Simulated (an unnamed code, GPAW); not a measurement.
# Cost against accuracy in the optics of Pb2SO (model structure), part 2 of 2

Aim: to see which settings the spectrum of Pb2SO (model structure) depends on, and what each costs. The structure is a model built here, which may or may not match a known phase. It was built so: 1 of the 2 S atoms of the cell replaced by O in the Cmcm structure of PbS. The cell is first relaxed with the unnamed code.

GPAW 26.7.0; DFT, LDA, plane-wave PAW (GPAW data sets), scalar-relativistic, RPA, optical limit.

So far. Step 3 (Ground state): There are states at the Fermi level within the smearing, so the occupations stay smeared and the carriers get a Drude term. Step 6 (Carrier damping, 0.4 eV): The centre of weight of the strongest loss peak stays at 15.8 eV.

## Step 9: Coarser mesh, 4×4×4

The spectrum is a sum over the zone, so the mesh is the first thing to converge.

This step: DFT, LDA, plane-wave PAW (GPAW data sets), scalar-relativistic, bands at fixed density (GPAW 26.7.0).

The input, nscf.py:

```python
from ase.dft.bandgap import bandgap
from gpaw import GPAW, FermiDirac

calc = GPAW('gs.gpw').fixed_density(kpts={'size': (4, 4, 4), 'gamma': True}, nbands=67, convergence={'bands': 61},
                                    occupations=FermiDirac(0.05), txt='nscf.txt')
print('gap (eV)', bandgap(calc, output=None)[0])
print('direct gap (eV)', bandgap(calc, direct=True, output=None)[0])
print('top band over the Fermi level (eV)', min(calc.get_eigenvalues(kpt=k)[60] for k in range(len(calc.get_ibz_k_points()))) - calc.get_fermi_level())
calc.write('full.gpw', mode='all')
```

Launch:

```bash
> OMP_NUM_THREADS=1 python nscf.py
```

Numbers of over 12 decimals in the logs are rounded to 6 here.

Log:

```text
Diagonalizing LCAO Hamiltonian
Converting LCAO to pw mode
convergence criteria:
- Maximum integral of absolute [eigenst]ate change: 4e-08 eV^2 / valence electron
maximum number of iterations: 150

SCF iterations
|iter     |      energy | eigst |  dens |
|iter:   1||             | +3.45 |       |
|iter:   2||             | +2.27 |       |
|iter:   3||             | +1.25 |       |
[...]
|iter:  15||             | -6.82 |       |
|iter:  16||             | -7.23 |       |
|iter:  17||             | -7.57c|       |
SCF steps: 17
  __  _  _
 | _ |_)|_||  |
 |__||  | ||/\| - 26.7.0

Versions:
  Python: 3.12.14
  ASE:    3.29.0
  Numpy:  2.5.5
  Scipy:  1.18.1
  Libxc:  7.0.0

Input parameters:
  mode=PW(ecut=450.000000),
  convergence={'bands': 61},
  gpts=array([30, 30, 20]),
  kpts=MonkhorstPack(size=(4, 4, 4), gamma=True),
  maxiter=150,
  nbands=67,
  occupations=Occupations(name='fermi-dirac', width=0.05, fixmagmom=False),
  parallel={},
  xc=XC(name='LDA')

--- standard output ---
gap (eV) 0.0
direct gap (eV) 0.0
top band over the Fermi level (eV) 28.093148
```

## Step 10: Dielectric function on the coarser mesh, 4×4×4

A change of the response mesh tests the sum over the zone.

This step: DFT, LDA, plane-wave PAW (GPAW data sets), scalar-relativistic, RPA, optical limit (GPAW 26.7.0).

The input, df.py:

```python
from gpaw.response.df import DielectricFunction

df = DielectricFunction('full.gpw', frequencies={'type': 'nonlinear', 'domega0': 0.03, 'omega2': 8},
                        ecut=50,
                        eta=0.2,
                        nbands=61,
                        rate=0.1,
                        txt='df.txt')
for direction in ['x']:
    df.get_dielectric_function(xc='RPA', direction=direction, filename=f'df_{direction}.csv')
```

Launch:

```bash
> OMP_NUM_THREADS=1 python df.py
```

Log:

```text
Using integrator: PointIntegrator
NonLinearFrequencyDescriptor(from 0.000 to 48.709 eV, 462 points)
Nonperiodic BCs:  [False False False]
Using integrator: PointIntegrator
NonLinearFrequencyDescriptor(from 0.000 to 48.709 eV, 462 points)
Nonperiodic BCs:  [False False False]
Using integrator: PointIntegrator

Calculating chi0 body with:
    Ground state adapter containing:
    Number of spins: 1
    Number of kpoints: 64
    Number of irreducible kpoints: 24
    Number of completely occupied states: 19
    Number of partially occupied states: 21

[...]
Integral kind: spectral function wings

Calculating drude chi0 with:
    Number of frequency points:462
    Plasma frequency decay rate: 0.1 eV

    Ground state adapter containing:
    Number of spins: 1
    Number of kpoints: 64
    Number of irreducible kpoints: 24
    Number of completely occupied states: 19
    Number of partially occupied states: 21

Symmetries of q_c:
    Direct symmetries (Uq -> q): 2
    Indirect symmetries (TUq -> q): 2
In total 4 allowed symmetries.

24 groups of equivalent kpoints. 62.5% reduction.

Integral kind: intraband
Plasma frequency:
[[0.02-0.j 0.  -0.j 0.  -0.j]
 [0.  -0.j 0.02+0.j 0.  +0.j]
 [0.  -0.j 0.  +0.j 0.01-0.j]]
```

This step gave:

| Item | Value |
| --- | --- |
| centre of weight of the strongest loss peak in the window | 15.65 eV |

The sum runs over mesh points 0.43 Å⁻¹ apart with no interpolation, so peaks are partly noise of the mesh, and the Drude plasma energy, a sum over the Fermi surface, isn't converged.

The Im ε has structure finer than the step of the table below, so its rows give means over 2 eV, whole bins alone (the curve runs from 0.305 to 25.0 eV). Peaks (eV: height): base run 1.3: 11.9, 2.7: 18.2; dielectric function on the coarser mesh, 4×4×4 1.4: 7.02, 3.4: 23.2.

The runs together. Table of Im ε by photon energy; means over each step:

```csv
photon energy (eV),base run,"dielectric function on the coarser mesh, 4×4×4"
2,12.8,5.74
4,11.7,13.2
6,5.16,4.92
8,2.39,2.36
10,1.98,2.05
12,1.34,1.24
14,0.883,0.897
16,0.478,0.474
18,0.512,0.477
20,0.579,0.598
22,0.607,0.607
```

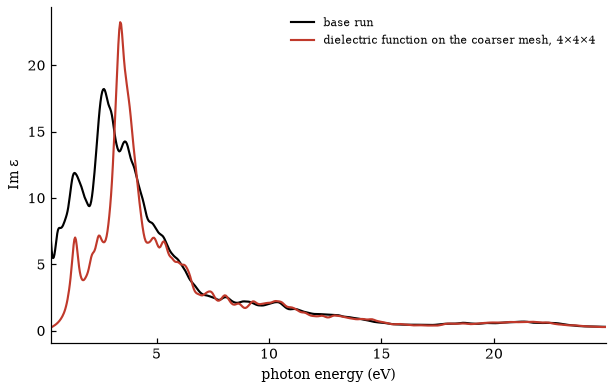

Im ε, plotted against photon energy.

The centre of weight of the strongest loss peak goes from 15.8 to 15.6 eV.

## Step 11: Summary of results

* centre of weight of the strongest loss peak in the window, first axis: 15.8 eV

The centre of weight of the loss peak changes by under 1 % in “dielectric function on the coarser mesh, 4×4×4” and “carrier damping, 0.4 eV”. The carriers' damping of 0.1 eV is typed, not computed; it shapes the response at the lowest energies. Spin-orbit coupling is left out although heavy atoms are present. In this version of GPAW the matrix elements of the optical limit are incomplete, which can lower ε − 1 by up to a tenth where first-row anions or d states rule, and shift it by more in d metals. GPAW's carrier term has the form −ωp²/(ω + i·rate)², which damps like twice the rate and fails at low energy, so the curves leave the lowest energies out. In the base run the sum runs over mesh points 0.20 Å⁻¹ apart with no interpolation, so peaks are partly noise of the mesh, and the Drude plasma energy, a sum over the Fermi surface, isn't converged.

[Machine, clock and banner lines and Python warnings are left out of the logs.]

[Logs are printed without paths, hosts, clocks, repeated set-up lines and the standing remarks that a program may print on its own settings, such as how far it seeks lower states.]

[Hosts, paths, dates, database ids (printed as entryN), source tags and the programs' standing remarks are cut or masked in the printed files.]
